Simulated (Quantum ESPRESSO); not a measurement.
# Magnetic state of GdCl3 from several starts, part 2 of 2

A self-consistent run ends on one state, which hangs on the start. Several orders of GdCl3 are started in Quantum ESPRESSO and their energies compared.

Quantum ESPRESSO 7.5; PBE with U = 6 eV on Gd f (atomic projectors); plane waves with SSSP 1.3 efficiency PBE potentials, no spin-orbit coupling.

So far, absolute magnetization (μB): step 2 (run 1 (ferro ++)) 14.4.

### 3. Start 2: antiferro +−

Contents of pw.in:

```
&CONTROL
  calculation = 'scf'
  prefix = 'pwscf'
  outdir = './tmp'
  pseudo_dir = './pseudo'
  disk_io = 'nowf'
/
&SYSTEM
  ibrav = 0
  celldm(1) = 8
  nat = 8
  ntyp = 3
  ecutwfc = 50
  ecutrho = 400
  nbnd = 51
  occupations = 'smearing'
  smearing = 'fd'
  degauss = 0.00367493
  nspin = 2
  starting_magnetization(1) = 0.3889
  starting_magnetization(2) = -0.3889
  starting_magnetization(3) = 0
/
&ELECTRONS
  conv_thr = 1.6d-08
  electron_maxstep = 150
  mixing_beta = 0.3
/
ATOMIC_SPECIES
Gd1   157.2500 Gd.paw.z_18.atompaw.wentzcovitch.v1.2.upf
Gd2   157.2500 Gd.paw.z_18.atompaw.wentzcovitch.v1.2.upf
Cl     35.4500 cl_pbe_v1.4.uspp.F.UPF
CELL_PARAMETERS alat
   1.7392566819524    0.0000000000000    0.0000000000000
  -0.8696283409762    1.5062404702810    0.0000000000000
   0.0000000000000    0.0000000000000    0.9696657176986
ATOMIC_POSITIONS crystal
Gd1     0.3333333333    0.6666666667    0.2500000000
Gd2     0.6666666667    0.3333333333    0.7500000000
Cl      0.3900000000    0.3027000000    0.2500000000
Cl      0.0873000000    0.3900000000    0.7500000000
Cl      0.6973000000    0.0873000000    0.2500000000
Cl      0.6100000000    0.6973000000    0.7500000000
Cl      0.9127000000    0.6100000000    0.2500000000
Cl      0.3027000000    0.9127000000    0.7500000000
K_POINTS automatic
6 6 6 0 0 0
HUBBARD {atomic}
U Gd1-4f 6.0000
U Gd2-4f 6.0000
```

Command:

```
> OMP_NUM_THREADS=1 mpirun -n 8 pw.x -nk 8 -in pw.in > pw.out
```

What it wrote:

```text
[banner, memory and clock lines left out]
Program PWSCF v.7.5 starts

     file Gd.paw.z_18.atompaw.wentzcovitch.v1.2.upf: wavefunction(s)  6S 0P 5D 0D 4F 0F renormalized
     file Gd.paw.z_18.atompaw.wentzcovitch.v1.2.upf: wavefunction(s)  6S 0P 5D 0D 4F 0F renormalized
     Message from routine setup:
     using ibrav=0 with symmetry is DISCOURAGED, use correct ibrav instead

     bravais-lattice index     =            0
     lattice parameter (alat)  =       8.0000  a.u.
     unit-cell volume          =    1300.6187 (a.u.)^3
     number of atoms/cell      =            8
     number of atomic types    =            3
     number of electrons       =        78.00
     number of Kohn-Sham states=           51
     kinetic-energy cutoff     =      50.0000  Ry
     charge density cutoff     =     400.0000  Ry
     scf convergence threshold =      1.6E-08
     mixing beta               =       0.3000
     number of iterations used =            8  plain     mixing
     Exchange-correlation=  SLA  PW   PBX  PBC
                           (   1   4   3   4   0   0   0)
     Hubbard projectors: atomic
     Hubbard parameters of DFT+U (Dudarev formulation) in eV:
     U(Gd1-4f) =  6.0000
     U(Gd2-4f) =  6.0000

     Internal variables: lda_plus_u =T, lda_plus_u_kind = 0

     Internal variables: orbital_resolved =F, hub_pot_fix =F, apply_U = F

     celldm(1)=   8.000000  celldm(2)=   0.000000  celldm(3)=   0.000000
     celldm(4)=   0.000000  celldm(5)=   0.000000  celldm(6)=   0.000000

     crystal axes: (cart. coord. in units of alat)
               a(1) = (   1.739257   0.000000   0.000000 )
               a(2) = (  -0.869628   1.506240   0.000000 )
               a(3) = (   0.000000   0.000000   0.969666 )

     reciprocal axes: (cart. coord. in units 2 pi/alat)
               b(1) = (  0.574958  0.331952 -0.000000 )
               b(2) = (  0.000000  0.663905  0.000000 )
               b(3) = (  0.000000 -0.000000  1.031283 )

     PseudoPot. # 1 for Gd read from file:
     Gd.paw.z_18.atompaw.wentzcovitch.v1.2.upf
     Pseudo is Projector augmented-wave + core cor, Zval = 18.0

     PseudoPot. # 2 for Gd read from file:
     Gd.paw.z_18.atompaw.wentzcovitch.v1.2.upf
     Pseudo is Projector augmented-wave + core cor, Zval = 18.0

     PseudoPot. # 3 for Cl read from file:
     cl_pbe_v1.4.uspp.F.UPF
     Pseudo is Ultrasoft + core correction, Zval =  7.0

     atomic species   valence    mass     pseudopotential
     Gd1              18.00   157.25000     Gd( 1.00)
     Gd2              18.00   157.25000     Gd( 1.00)
     Cl                7.00    35.45000     Cl( 1.00)

     Starting magnetic structure
     atomic species   magnetization
     Gd1             0.389
     Gd2            -0.389
     Cl              0.000

      6 Sym. Ops. (no inversion) found ( 3 have fractional translation)

   Cartesian axes

     site n.     atom                  positions (alat units)
         1        Gd1    tau(   1) = (  -0.0000000   1.0041603   0.2424164  )
         2        Gd2    tau(   2) = (   0.8696283   0.5020802   0.7272493  )
         3        Cl     tau(   3) = (   0.4150736   0.4559390   0.2424164  )
         4        Cl     tau(   4) = (  -0.1873179   0.5874338   0.7272493  )
         5        Cl     tau(   5) = (   1.1368651   0.1314948   0.2424164  )
         6        Cl     tau(   6) = (   0.4545547   1.0503015   0.7272493  )
         7        Cl     tau(   7) = (   1.0569463   0.9188067   0.2424164  )
         8        Cl     tau(   8) = (  -0.2672368   1.3747457   0.7272493  )

     number of k points=    32  Fermi-Dirac smearing, width (Ry)=  0.0037
                       cart. coord. in units 2pi/alat
        k(    1) = (   0.0000000   0.0000000   0.0000000), wk =   0.0046296
        k(    2) = (   0.0000000   0.0000000   0.1718805), wk =   0.0092593
        k(    3) = (   0.0000000   0.0000000   0.3437611), wk =   0.0092593
        k(    4) = (   0.0000000   0.0000000  -0.5156416), wk =   0.0046296
        k(    5) = (   0.0000000   0.1106508   0.0000000), wk =   0.0277778
        [... 27 further k-points ...]

     Dense  grid:   175813 G-vectors     FFT dimensions: (  90,  90,  50)

     Smooth grid:    62123 G-vectors     FFT dimensions: (  64,  64,  36)

     Generating pointlists ...
     new r_m :   0.2748 (alat units)  2.1984 (a.u.) for type    1
     new r_m :   0.2748 (alat units)  2.1984 (a.u.) for type    2
     new r_m :   0.2748 (alat units)  2.1984 (a.u.) for type    3

     Initial potential from superposition of free atoms

     starting charge      77.9896, renormalised to      78.0000

     negative rho (up, down):  4.448E-02 4.448E-02

     STARTING HUBBARD OCCUPATIONS:

     =================== HUBBARD OCCUPATIONS ===================
     ------------------------ ATOM    1 ------------------------
     Tr[ns(  1)] (up, down, total) =   7.00000  0.00000  7.00000
     Atomic magnetic moment for atom   1 =   7.00000
     [... lines left out ...]
     ------------------------ ATOM    2 ------------------------
     Tr[ns(  2)] (up, down, total) =   0.00000  7.00000  7.00000
     Atomic magnetic moment for atom   2 =  -7.00000
     [... lines left out ...]
     Number of occupied Hubbard levels =   14.0000

     Atomic wfc used for Hubbard projectors are NOT orthogonalized

     Starting wfcs are   88 randomized atomic wfcs
     Checking if some PAW data can be deallocated...

     Self-consistent Calculation

     iteration #  1     ecut=    50.00 Ry     beta= 0.30
     Davidson diagonalization with overlap
     ethr =  1.00E-02,  avg # of iterations =  2.0

     =================== HUBBARD OCCUPATIONS ===================
     ------------------------ ATOM    1 ------------------------
     Tr[ns(  1)] (up, down, total) =   7.01114  0.03741  7.04855
     Atomic magnetic moment for atom   1 =   6.97373
     [... lines left out ...]
     ------------------------ ATOM    2 ------------------------
     Tr[ns(  2)] (up, down, total) =   0.03607  7.01105  7.04712
     Atomic magnetic moment for atom   2 =  -6.97498
     [... lines left out ...]
     Number of occupied Hubbard levels =   14.0957

     Threshold (ethr) on eigenvalues was too large:
     Diagonalizing with lowered threshold

     Davidson diagonalization with overlap
     ethr =  9.57E-04,  avg # of iterations =  1.7

     negative rho (up, down):  4.507E-02 4.507E-02

     total energy              =   -1568.74329970 Ry
     estimated scf accuracy    <       0.72583635 Ry

     total magnetization       =     0.00 Bohr mag/cell
     absolute magnetization    =    14.66 Bohr mag/cell

     iteration #  2     ecut=    50.00 Ry     beta= 0.30
     Davidson diagonalization with overlap
     ethr =  9.31E-04,  avg # of iterations =  1.8

     negative rho (up, down):  4.504E-02 4.503E-02

     total energy              =   -1568.96458392 Ry
     estimated scf accuracy    <       0.28592068 Ry

     total magnetization       =    -0.00 Bohr mag/cell
     absolute magnetization    =    14.74 Bohr mag/cell

     [... further iterations left out ...]

     iteration # 11     ecut=    50.00 Ry     beta= 0.30
     Davidson diagonalization with overlap
     ethr =  1.00E-10,  avg # of iterations =  3.2

     negative rho (up, down):  4.386E-02 4.386E-02

     total energy              =   -1569.03908807 Ry
     estimated scf accuracy    <       0.00000002 Ry

     total magnetization       =     0.00 Bohr mag/cell
     absolute magnetization    =    14.29 Bohr mag/cell

     iteration # 12     ecut=    50.00 Ry     beta= 0.30
     Davidson diagonalization with overlap
     ethr =  2.76E-11,  avg # of iterations =  3.6

     negative rho (up, down):  4.386E-02 4.386E-02

     Magnetic moment per site  (integrated on atomic sphere of radius R)
     atom   1 (R=0.275)  charge= 15.0493  magn=  6.9928
     atom   2 (R=0.275)  charge= 15.0493  magn= -6.9928
     atom   3 (R=0.275)  charge=  6.2388  magn=  0.0086
     atom   4 (R=0.275)  charge=  6.2388  magn= -0.0086
     atom   5 (R=0.275)  charge=  6.2388  magn=  0.0086
     atom   6 (R=0.275)  charge=  6.2388  magn= -0.0086
     atom   7 (R=0.275)  charge=  6.2388  magn=  0.0086
     atom   8 (R=0.275)  charge=  6.2388  magn= -0.0086

     End of self-consistent calculation

     =================== HUBBARD OCCUPATIONS ===================
     ------------------------ ATOM    1 ------------------------
     Tr[ns(  1)] (up, down, total) =   7.01081  0.04431  7.05511
     Atomic magnetic moment for atom   1 =   6.96650
     [... lines left out ...]
     ------------------------ ATOM    2 ------------------------
     Tr[ns(  2)] (up, down, total) =   0.04431  7.01081  7.05511
     Atomic magnetic moment for atom   2 =  -6.96650
     [... lines left out ...]
     Number of occupied Hubbard levels =   14.1102

     [... lines left out ...]
     the Fermi energy is     7.0216 ev

!    total energy              =   -1569.03908808 Ry
     estimated scf accuracy    <          3.3E-09 Ry
     smearing contrib. (-TS)   =      -0.00000000 Ry
     internal energy E=F+TS    =   -1569.03908808 Ry

     The total energy is F=E-TS. E is the sum of the following terms:
     one-electron contribution =    -339.38375146 Ry
     hartree contribution      =     209.12891797 Ry
     xc contribution           =    -104.16876992 Ry
     ewald contribution        =    -403.57523501 Ry
     Hubbard energy            =       0.01462704 Ry
     one-center paw contrib.   =    -931.05487671 Ry

     total magnetization       =    -0.00 Bohr mag/cell
     absolute magnetization    =    14.29 Bohr mag/cell

     convergence has been achieved in  12 iterations
```

The job ended after 6 min (8 MPI ranks of Intel Xeon at 2.50GHz (Skylake/Cascade Lake), shared host; peak memory 3.5 GiB).

Spin moment in the atom's sphere by atom:

```tsv
atom	spin moment in the atom's sphere (μB)
Gd1	6.99
Gd2	-6.99
Cl3	0.01
Cl4	-0.01
Cl5	0.01
Cl6	-0.01
Cl7	0.01
Cl8	-0.01
```

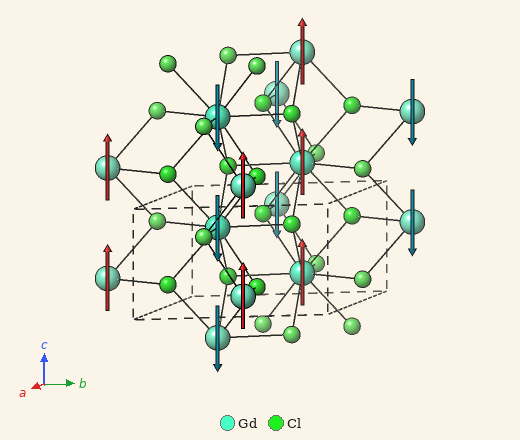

Spin moment in the atom's sphere as arrows, the longest 6.99 μB. Up and down stand for the sign. Arrows give size and sign along the axis of quantisation, drawn up and down the page. The two directions have two colours. 1×1×2 cells are drawn. Some periodic images of atoms are drawn too.

Read from the output:

| Quantity | Value |
| --- | --- |
| smearing term TS | 2.24e-17 eV |
| magnetization | 0 μB |
| absolute magnetization | 14.29 μB |
| final state | antiferromagnetic |

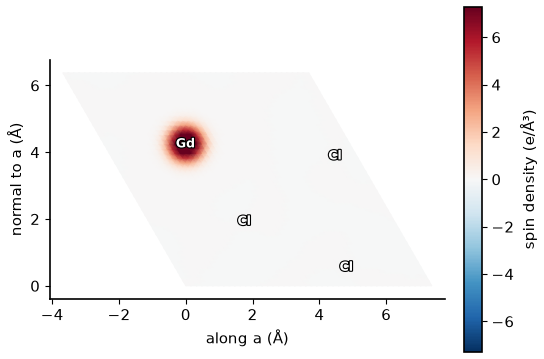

Spin density in the ab plane at fractional z = 0.250, with atoms of Gd and Cl within 0.2 Å of it.

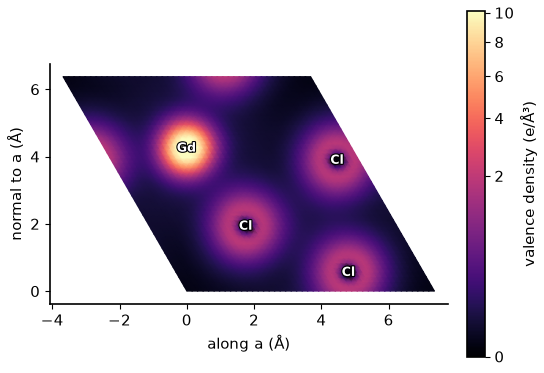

Valence density in the ab plane at fractional z = 0.250, with atoms of Gd and Cl within 0.2 Å of it. It is the smooth field of the valence electrons, not physical close to the nuclei. The colour scale is stretched toward low values.

### 4. Run 3, typed as no spin polarisation

Changes to pw.in since step 3:

```diff
@@ -11,3 +11,3 @@
   nat = 8
-  ntyp = 3
+  ntyp = 2
   ecutwfc = 50
@@ -18,6 +18,2 @@
   degauss = 0.00367493
-  nspin = 2
-  starting_magnetization(1) = 0.3889
-  starting_magnetization(2) = -0.3889
-  starting_magnetization(3) = 0
 /
@@ -29,4 +25,3 @@
 ATOMIC_SPECIES
-Gd1   157.2500 Gd.paw.z_18.atompaw.wentzcovitch.v1.2.upf
-Gd2   157.2500 Gd.paw.z_18.atompaw.wentzcovitch.v1.2.upf
+Gd    157.2500 Gd.paw.z_18.atompaw.wentzcovitch.v1.2.upf
 Cl     35.4500 cl_pbe_v1.4.uspp.F.UPF
@@ -37,4 +32,4 @@
 ATOMIC_POSITIONS crystal
-Gd1     0.3333333333    0.6666666667    0.2500000000
-Gd2     0.6666666667    0.3333333333    0.7500000000
+Gd      0.3333333333    0.6666666667    0.2500000000
+Gd      0.6666666667    0.3333333333    0.7500000000
 Cl      0.3900000000    0.3027000000    0.2500000000
@@ -48,3 +43,2 @@
 HUBBARD {atomic}
-U Gd1-4f 6.0000
-U Gd2-4f 6.0000
+U Gd-4f 6.0000
```

What it wrote:

```text
     [... lines left out ...]
Program PWSCF v.7.5 starts
     [... lines left out ...]
     number of atoms/cell      =            8
     [... lines left out ...]
     number of electrons       =        78.00
     number of Kohn-Sham states=           51
     kinetic-energy cutoff     =      50.0000  Ry
     charge density cutoff     =     400.0000  Ry
     scf convergence threshold =      1.6E-08
     [... lines left out ...]
     12 Sym. Ops., with inversion, found ( 6 have fractional translation)
     [... lines left out ...]
     number of k points=    32  Fermi-Dirac smearing, width (Ry)=  0.0037
     [... lines left out ...]
     iteration # 64     ecut=    50.00 Ry     beta= 0.30
     [... lines left out ...]
     Tr[ns(  1)] =   7.40824
     [... lines left out ...]
     Tr[ns(  2)] =   7.40824
     [... lines left out ...]
     the Fermi energy is     5.2912 ev
!    total energy              =   -1567.18552892 Ry
     estimated scf accuracy    <          1.1E-09 Ry
     smearing contrib. (-TS)   =      -0.01080622 Ry
     [... lines left out ...]
     convergence has been achieved in  64 iterations
```

The job ended after 12 min (8 MPI ranks; peak memory 2.9 GiB; 1.6 h of CPU time).

Numbers from this step:

| Item | Value |
| --- | --- |
| smearing term TS | 0.1470 eV |
| final state | non-magnetic (no spin polarisation) |

### 5. Ranking

An order is kept where moments of 0.15 μB or more survive with the typed signs; meshes match where a doubled cell samples the same k points as the first cell.

Orders:

```tsv
start	final state	typed order kept	energy over the lowest (meV a seeded atom)	largest site moment (μB)	net moment (μB a cell of the first run)	mesh matched	CPU time (s)
ferro ++	ferromagnetic	yes	0	6.994	14	yes	2821
antiferro +-	antiferromagnetic	yes	0.8591	6.993	0	yes	2865
no spin polarisation	non-magnetic	-	12610	0	0	yes	5895
```

### 6. Occupations of the corrected shells in the lowest state

Occupations of the Hubbard shells:

```tsv
block	type	shell	spin	electrons	occupation numbers
1	Gd	4f	up	7.011	1.002 1.002 1.002 1.002 1.002 1.002 1.002
1	Gd	4f	down	0.0444	0.003 0.003 0.007 0.007 0.008 0.008 0.008
2	Gd	4f	up	7.011	1.002 1.002 1.002 1.002 1.002 1.002 1.002
2	Gd	4f	down	0.0444	0.003 0.003 0.007 0.007 0.008 0.008 0.008
```

### 7. Results

```
lowest state found                       : ferromagnetic (from ferro ++)
largest site moment                      : 6.99 μB
next state with moments                  : antiferromagnetic, 0.859 meV a seeded atom higher
state without moments (under the same U) : 12610 meV a seeded atom higher
```

What this shows: The two lowest states lie so close that the mesh, the smearing, the functional or spin–orbit coupling could swap them. Under a U the spinless run pays the Hubbard penalty of a partly filled shell, so its energy overstates what forming the moments gains. This is the lowest of 3 collinear or spinless starts, no proof of the ground state. The 4f shell is half filled, so the spin-only picture is fair. In another run degenerate orbitals of a corrected shell are partly filled, so under the U its energy may be too high.

[Logs and program files are shortened in this print: banners, set-up blocks, solver, clock and traceback lines can be left out without a mark of their own.]

[Logs are printed without paths, hosts, clocks, repeated set-up lines and the standing remarks that a program may print on its own settings, such as how far it seeks lower states.]

[Hosts, paths, dates, database ids (printed as entryN), source tags and the programs' standing remarks are cut or masked in the printed files.]

[Where a cell is said to come from a database of computed structures, the database is the Materials Project.]
